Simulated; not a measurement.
Run report: CH6BGaO, molecular dynamics (part 1 of 2)

CH6BGaO, SMILES BC[O][GaH2], computed with RKS revPBE-d3bjatm/def2-SVP.

The geometry comes from this level: PBE0-D4/def2-TZVP. Figures and captions count atoms from 1; the log counts them from 0 in places.

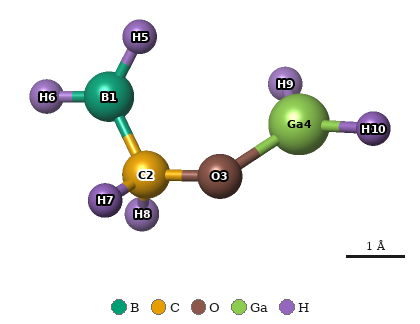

*The input geometry (ball-and-stick view, seen at a tilt; atoms are numbered from 1 in the order of the input). Sticks mark near contacts.*

Bond lengths as drawn: B–C 1.55 Å, B–H 1.20 Å, C–H 1.10 to 1.11 Å, C–O 1.41 Å, Ga–H 1.55 to 1.57 Å and Ga–O 1.79 Å.

Input:
```yaml
crystal:
  periodic: [false, false, false]
  atoms:
    - {symbol: B, position_ang: [-0.400823, 1.445636, 0.120919]}
    - {symbol: C, position_ang: [-0.976457, 0.071913, -0.293621]}
    - {symbol: O, position_ang: [-0.423996, -1.105665, 0.242351]}
    - {symbol: Ga, position_ang: [1.334183, -1.420889, 0.249236]}
    - {symbol: H, position_ang: [0.469029, 1.544760, 0.941168]}
    - {symbol: H, position_ang: [-0.871040, 2.435310, -0.362070]}
    - {symbol: H, position_ang: [-2.039770, 0.129297, 0.017557]}
    - {symbol: H, position_ang: [-1.056773, 0.018408, -1.393711]}
    - {symbol: H, position_ang: [2.231799, -0.396472, -0.522191]}
    - {symbol: H, position_ang: [1.733848, -2.722297, 1.000382]}
basis:
  gaussian: {orbitals: def2-SVP}
hamiltonian: {xc: {name: revPBE}, dispersion: d3bjatm}
md: {timestep: 0.5 fs, n_steps: 20, ensemble: nvt_langevin, temperature: 300, initial_velocities: maxwell_boltzmann, friction: 0.01, seed: 401}
```

Machine: 4 threads of Intel Xeon, 15 GiB of memory available, shared host.

Launch command:
```bash
dft run in.yaml --threads 4 --pin off --events-out ev --progress --plain --max-ram 10444MiB
```

Log:
```
Functional definition: revPBE
  name "revPBE"
  cite "Zhang & Yang, Phys. Rev. Lett. 80, 890 (1998) doi:10.1103/PhysRevLett.80.890"
  cite "Perdew, Burke & Ernzerhof, Phys. Rev. Lett. 77, 3865 (1996) doi:10.1103/PhysRevLett.77.3865"
  parameter kappa = 1.245
  parameter beta = 0.06672455060314922
  exchange = pbe_x(kappa = kappa, mu = beta*pi^2/3)
  correlation = pbe_c(beta = beta)
1158 factors; their error is unknown
mean field evaluation 1: about -56212.4728 eV, gradient 6.2e1 eV
mean field evaluation 2: about -56136.2344 eV, gradient 1.8e2 eV
mean field evaluation 4: about -56220.2400 eV, gradient 1.4e1 eV
mean field evaluation 8: about -56220.5656 eV, gradient 7.8e-2 eV
mean field evaluation 16: about -56220.5249 eV, gradient 9.0e-6 eV
mean field -56220.52489269 eV, -2066.0661821657 hartree, gradient 9.0e-6 eV, S^2 0.000000; 0 other end points of the search recorded, 0 dependent functions left out
the calculation of the forces begins
reference -56220.52494537 eV, -2066.0661841019 hartree; 28, 28 occupied and 76, 76 virtual orbitals, 1158 factors
md step     0: t =     0.00 fs  T =   270.0 K  F+E_penalty+E_count = -56220.94052330 eV  E_kin = 0.349002 eV  (27 SCF iters)
these checks for a lower state are left out or cut short: starts, cluster_reference, orbital_swaps, neighbouring_geometries, increment
1158 factors; their error is unknown
mean field -56220.50793335 eV, -2066.0655589217 hartree, gradient 2.2e-5 eV, S^2 0.000000; 0 other end points of the search recorded, 0 dependent functions left out
[... from here on the field's lines of each further geometry are left out, up to the last ...]
md step     1: t =     0.50 fs  T =   269.9 K  F+E_penalty+E_count = -56220.92365645 eV  E_kin = 0.348914 eV  (31 SCF iters)
md step     2: t =     1.00 fs  T =   247.0 K  F+E_penalty+E_count = -56220.89710226 eV  E_kin = 0.319318 eV  (31 SCF iters)
md step     3: t =     1.50 fs  T =   220.4 K  F+E_penalty+E_count = -56220.87024748 eV  E_kin = 0.284856 eV  (30 SCF iters)
md step     4: t =     2.00 fs  T =   211.7 K  F+E_penalty+E_count = -56220.85319410 eV  E_kin = 0.273637 eV  (29 SCF iters)
md step     5: t =     2.50 fs  T =   209.2 K  F+E_penalty+E_count = -56220.84874686 eV  E_kin = 0.270477 eV  (29 SCF iters)
md step     6: t =     3.00 fs  T =   223.5 K  F+E_penalty+E_count = -56220.85340086 eV  E_kin = 0.288906 eV  (31 SCF iters)
md step     7: t =     3.50 fs  T =   232.1 K  F+E_penalty+E_count = -56220.85900506 eV  E_kin = 0.300069 eV  (31 SCF iters)
md step     8: t =     4.00 fs  T =   246.8 K  F+E_penalty+E_count = -56220.86035003 eV  E_kin = 0.318956 eV  (31 SCF iters)
md step     9: t =     4.50 fs  T =   238.6 K  F+E_penalty+E_count = -56220.85552224 eV  E_kin = 0.308419 eV  (31 SCF iters)
md step    10: t =     5.00 fs  T =   238.6 K  F+E_penalty+E_count = -56220.84445278 eV  E_kin = 0.308460 eV  (30 SCF iters)
md step    11: t =     5.50 fs  T =   211.7 K  F+E_penalty+E_count = -56220.82931509 eV  E_kin = 0.273606 eV  (30 SCF iters)
md step    12: t =     6.00 fs  T =   211.6 K  F+E_penalty+E_count = -56220.81172809 eV  E_kin = 0.273510 eV  (30 SCF iters)
md step    13: t =     6.50 fs  T =   197.3 K  F+E_penalty+E_count = -56220.79397803 eV  E_kin = 0.255043 eV  (30 SCF iters)
md step    14: t =     7.00 fs  T =   164.1 K  F+E_penalty+E_count = -56220.78233013 eV  E_kin = 0.212077 eV  (31 SCF iters)
md step    15: t =     7.50 fs  T =   165.5 K  F+E_penalty+E_count = -56220.77974874 eV  E_kin = 0.213977 eV  (31 SCF iters)
md step    16: t =     8.00 fs  T =   177.8 K  F+E_penalty+E_count = -56220.78476412 eV  E_kin = 0.229791 eV  (31 SCF iters)
md step    17: t =     8.50 fs  T =   180.9 K  F+E_penalty+E_count = -56220.79484177 eV  E_kin = 0.233779 eV  (28 SCF iters)
md step    18: t =     9.00 fs  T =   186.3 K  F+E_penalty+E_count = -56220.80851972 eV  E_kin = 0.240813 eV  (31 SCF iters)
md step    19: t =     9.50 fs  T =   188.5 K  F+E_penalty+E_count = -56220.82481072 eV  E_kin = 0.243676 eV  (31 SCF iters)
the calculation of the forces begins
reference -56220.43314155 eV, -2066.0628103737 hartree; 28, 28 occupied and 76, 76 virtual orbitals, 1158 factors
1158 factors; their error is unknown
mean field evaluation 192: about -56220.4331 eV, gradient 8.4e-5 eV
mean field -56220.43308861 eV, -2066.0628084281 hartree, gradient 2.6e-5 eV, S^2 0.000000; 1 other end points of the search recorded, 0 dependent functions left out
the calculation of the forces begins
reference -56220.43314155 eV, -2066.0628103737 hartree; 28, 28 occupied and 76, 76 virtual orbitals, 1158 factors
md step    20: t =    10.00 fs  T =   203.0 K  F+E_penalty+E_count = -56220.84253824 eV  E_kin = 0.262392 eV  (29 SCF iters)
```

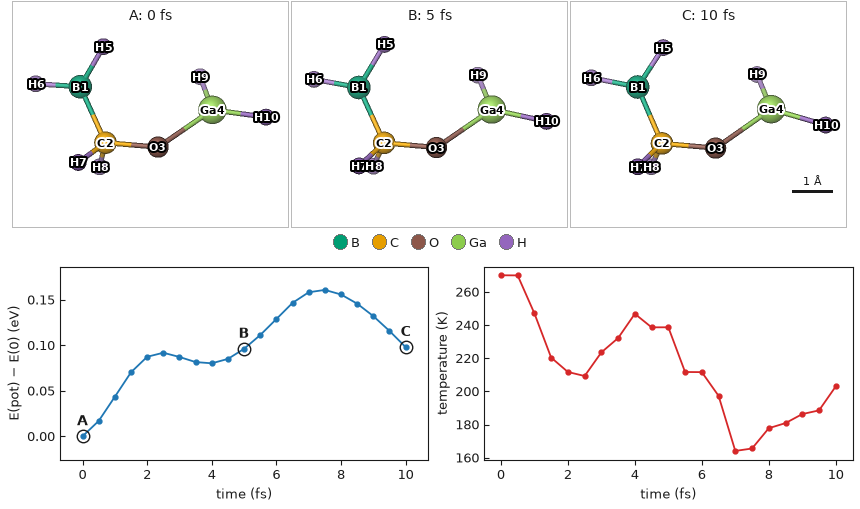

*Frames of the molecular dynamics (ball-and-stick, seen at a tilt) above the curves, on which the letters mark them.*

The trajectory kept here has 21 frames over 10 fs. The temperature starts at 270 K, ranges from 164 to 270 K and averages 193 K over the second half. The potential energy ends 0.098 eV above its first value. After an unweighted best fit of the last frame on the first, the root-mean-square displacement is 0.11 Å, and H5 has moved furthest (0.20 Å).

```
Total energy: -56220.84259119 eV, -2066.0778573704 hartree
Atom 0 at    -0.370917     1.480006     0.078104 Å, force    -0.675760     0.767777    -0.365636 eV/Å
Atom 1 at    -1.029034     0.108278    -0.264561 Å, force    -0.063280     0.237441    -1.001325 eV/Å
Atom 2 at    -0.452524    -1.086813     0.219920 Å, force     0.210826    -0.139918    -0.117853 eV/Å
Atom 3 at     1.339976    -1.435701     0.250707 Å, force    -0.108881    -0.236601    -0.199255 eV/Å
Atom 4 at     0.611416     1.549554     0.731342 Å, force     0.831513    -0.132011     0.555619 eV/Å
Atom 5 at    -0.770631     2.595919    -0.310642 Å, force    -0.169536    -0.699627     0.005455 eV/Å
Atom 6 at    -2.098637     0.077609     0.019336 Å, force    -0.411214     0.297327     0.143075 eV/Å
Atom 7 at    -1.151153     0.170597    -1.427489 Å, force     0.328898    -0.329418     0.899745 eV/Å
Atom 8 at     2.238069    -0.373450    -0.518262 Å, force     0.037167    -0.142314     0.133832 eV/Å
Atom 9 at     1.611936    -2.877696     0.877564 Å, force     0.020267     0.377344    -0.053657 eV/Å
Dipole moment:     0.084641     0.049118    -0.076728 e Å
```

Trajectory as extended XYZ (Å, eV, eV/Å), 21 frames, from step=0 to step=20:
```
10
Properties=species:S:1:pos:R:3:forces:R:3 step=0 time_fs=0.0 energy=-56220.94052 temperature=270.0
B    -0.4008    1.4456    0.1209   -0.0535   0.0002  -0.0424
C    -0.9765    0.0719   -0.2936    0.2191  -0.0021   0.1536
O    -0.4240   -1.1057    0.2424   -0.4177  -0.4014   0.1945
Ga    1.3342   -1.4209    0.2492    0.5642  -0.1321   0.0329
H     0.4690    1.5448    0.9412    0.3365   0.0403   0.3302
H    -0.8710    2.4353   -0.3621   -0.1918   0.4282  -0.2055
H    -2.0398    0.1293    0.0176   -0.5273   0.0857   0.1094
H    -1.0568    0.0184   -1.3937   -0.0914   0.0235  -0.5566
H     2.2318   -0.3965   -0.5222    0.1310   0.1537  -0.1288
H     1.7338   -2.7223    1.0004    0.0308  -0.1960   0.1127
10
Properties=species:S:1:pos:R:3:forces:R:3 step=1 time_fs=0.5 energy=-56220.92366 temperature=269.9
B    -0.4010    1.4469    0.1188    0.2434  -0.1572   0.2536
C    -0.9780    0.0730   -0.2930    0.2641   0.0971   0.6363
O    -0.4254   -1.1031    0.2412   -0.3028  -0.4782   0.1767
Ga    1.3347   -1.4220    0.2494    0.5188  -0.1127   0.0125
H     0.4849    1.5459    0.9369    0.1687   0.0006   0.1744
H    -0.8583    2.4359   -0.3531   -0.3148   0.6205  -0.3158
H    -2.0378    0.1188    0.0183   -0.6387   0.1398   0.1491
H    -1.0631    0.0343   -1.3780   -0.0914  -0.0609  -1.0834
H     2.2316   -0.3936   -0.5221    0.1204   0.1268  -0.1089
H     1.7267   -2.7304    0.9948    0.0321  -0.1758   0.1055
10
Properties=species:S:1:pos:R:3:forces:R:3 step=2 time_fs=1.0 energy=-56220.89710 temperature=247.0
B    -0.4012    1.4481    0.1165    0.5447  -0.3044   0.5486
C    -0.9795    0.0740   -0.2922    0.2657   0.1792   1.0897
O    -0.4268   -1.1007    0.2402   -0.1904  -0.5487   0.1554
Ga    1.3352   -1.4231    0.2496    0.4819  -0.0887  -0.0117
H     0.5015    1.5468    0.9335   -0.0155  -0.0382   0.0096
H    -0.8461    2.4371   -0.3449   -0.4265   0.8011  -0.4157
H    -2.0374    0.1084    0.0200   -0.6990   0.1909   0.1709
H    -1.0697    0.0496   -1.3646   -0.0955  -0.1315  -1.5598
H     2.2319   -0.3900   -0.5222    0.1028   0.0916  -0.0834
H     1.7202   -2.7389    0.9887    0.0318  -0.1514   0.0964
10
Properties=species:S:1:pos:R:3:forces:R:3 step=3 time_fs=1.5 energy=-56220.87025 temperature=220.4
B    -0.4017    1.4495    0.1142    0.8316  -0.4154   0.8135
C    -0.9807    0.0749   -0.2913    0.1783   0.2503   1.4328
O    -0.4283   -1.0984    0.2392   -0.0816  -0.6144   0.1343
Ga    1.3358   -1.4241    0.2497    0.4569  -0.0575  -0.0404
H     0.5186    1.5475    0.9306   -0.2056  -0.0739  -0.1515
H    -0.8341    2.4401   -0.3386   -0.5155   0.9384  -0.4909
H    -2.0392    0.0991    0.0234   -0.6717   0.2364   0.1591
H    -1.0759    0.0640   -1.3553   -0.0998  -0.1858  -1.8914
H     2.2328   -0.3856   -0.5229    0.0765   0.0461  -0.0512
H     1.7140   -2.7473    0.9829    0.0308  -0.1243   0.0858
10
Properties=species:S:1:pos:R:3:forces:R:3 step=4 time_fs=2.0 energy=-56220.85319 temperature=211.7
B    -0.4020    1.4506    0.1120    1.0662  -0.4474   1.0174
C    -0.9816    0.0756   -0.2899    0.0013   0.3088   1.5724
O    -0.4298   -1.0962    0.2383    0.0197  -0.6726   0.1119
Ga    1.3364   -1.4251    0.2497    0.4428  -0.0380  -0.0630
H     0.5349    1.5488    0.9273   -0.3738  -0.1085  -0.2874
H    -0.8226    2.4462   -0.3335   -0.5703   0.9947  -0.5301
H    -2.0430    0.0908    0.0280   -0.5668   0.2770   0.1176
H    -1.0822    0.0782   -1.3516   -0.0923  -0.2286  -1.9890
H     2.2336   -0.3807   -0.5242    0.0475  -0.0036  -0.0167
H     1.7084   -2.7565    0.9776    0.0258  -0.0818   0.0670
10
Properties=species:S:1:pos:R:3:forces:R:3 step=5 time_fs=2.5 energy=-56220.84875 temperature=209.2
B    -0.4019    1.4515    0.1099    1.2267  -0.3766   1.1448
C    -0.9824    0.0765   -0.2881   -0.2303   0.3428   1.5021
O    -0.4314   -1.0944    0.2376    0.1085  -0.7153   0.0869
Ga    1.3369   -1.4260    0.2496    0.4379  -0.0284  -0.0841
H     0.5500    1.5517    0.9224   -0.5047  -0.1461  -0.3884
H    -0.8123    2.4554   -0.3289   -0.5880   0.9557  -0.5299
H    -2.0485    0.0830    0.0324   -0.4182   0.3156   0.0605
H    -1.0886    0.0920   -1.3531   -0.0655  -0.2641  -1.8562
H     2.2345   -0.3758   -0.5262    0.0161  -0.0551   0.0202
H     1.7037   -2.7665    0.9717    0.0176  -0.0285   0.0440
10
Properties=species:S:1:pos:R:3:forces:R:3 step=6 time_fs=3.0 energy=-56220.85340 temperature=223.5
B    -0.4014    1.4520    0.1078    1.3198  -0.2000   1.1960
C    -0.9832    0.0778   -0.2861   -0.5045   0.3455   1.2744
O    -0.4331   -1.0929    0.2366    0.1866  -0.7402   0.0607
Ga    1.3373   -1.4268    0.2494    0.4417  -0.0276  -0.1047
H     0.5644    1.5554    0.9155   -0.6044  -0.1833  -0.4590
H    -0.8039    2.4673   -0.3256   -0.5680   0.8192  -0.4878
H    -2.0553    0.0752    0.0367   -0.2380   0.3562  -0.0079
H    -1.0955    0.1046   -1.3591   -0.0224  -0.2950  -1.5493
H     2.2360   -0.3712   -0.5289   -0.0181  -0.1084   0.0595
H     1.6994   -2.7773    0.9655    0.0072   0.0335   0.0180
```

Run time: the run behind this (10 atoms in its input) took 16 s of wall time on 4 threads of Intel Xeon Platinum 8488C. The machine was shared with other jobs. The program was a development build.
